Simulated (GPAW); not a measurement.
The S K edge of atom 1 in BeS (F-43m), with 4 Be at 2.10 Å (tetrahedral, site symmetry -43m), was computed in 2 ways: full core hole (charged cell) and no core hole. Program and functional: GPAW, PBE, Gaussian full width 0.9 eV up to 4 eV, rising linearly to 3.5 eV at 25 eV; cells of 2 and 12 atoms (the run without a hole in the smaller).

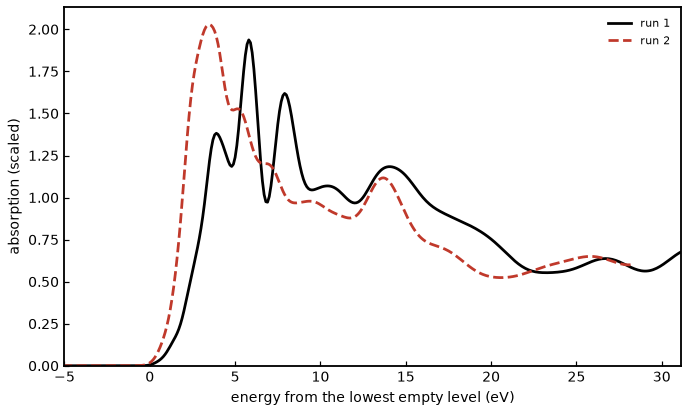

Each run is counted from its own lowest empty level or Fermi level and scaled to a mean of 1 over its first 20 eV.

The database entry behind the starting cell differs from later determinations by our own check (0.1 to 0.3 % short, probably kX units), so it need not match the best structure at ambient conditions.

Q: Which run is which?

Run 1: no core hole (area from −2 to 6 eV 4.9, main maxima 3.9 eV (1.38), 5.8 eV (1.94), 7.9 eV (1.62) and 14.1 eV (1.18)). Run 2: full core hole (charged cell) (area from −2 to 6 eV 7.4, main maxima 3.5 eV (2.03) and 13.7 eV (1.12)). With each curve scaled to its own mean, the area from −2 to 6 eV with the hole is 7.4 against 4.9, and the centre of weight from −1 to 20 eV moves by -1.4 eV: the hole pulls the absorber's empty states down.

What the underlying runs cost (GPAW, PBE, BeS, cutoff 430 eV), all on 4 MPI ranks of AMD EPYC 9R14 (Zen 4), shared host:

| run | atoms | k-mesh | spectrum's k-mesh | empty bands | core hole | wall time |
| --- | --- | --- | --- | --- | --- | --- |
| SCF | 2 | 9×9×9 | – | – | – | 3.6 s |
| core-level spectrum | 2 | 9×9×9 | 8×8×8 | 20 | – | 5.7 s |
| core-level spectrum | 12 | 4×3×4 | 5×4×5 | 105 | FCH | 41 s |

[Hosts, paths, dates, database ids (printed as entryN), source tags and the programs' standing remarks are cut or masked in the printed files.]

[Lists of maxima count a maximum above −3 eV only where it reaches 4 % of the highest in the window and stands out from its surroundings by 2 % of it (1.5 % where it reaches 55 %); shoulders and weaker maxima are passed over, and of the rest the first, up to two pre-edge ones and the few strongest are named.]
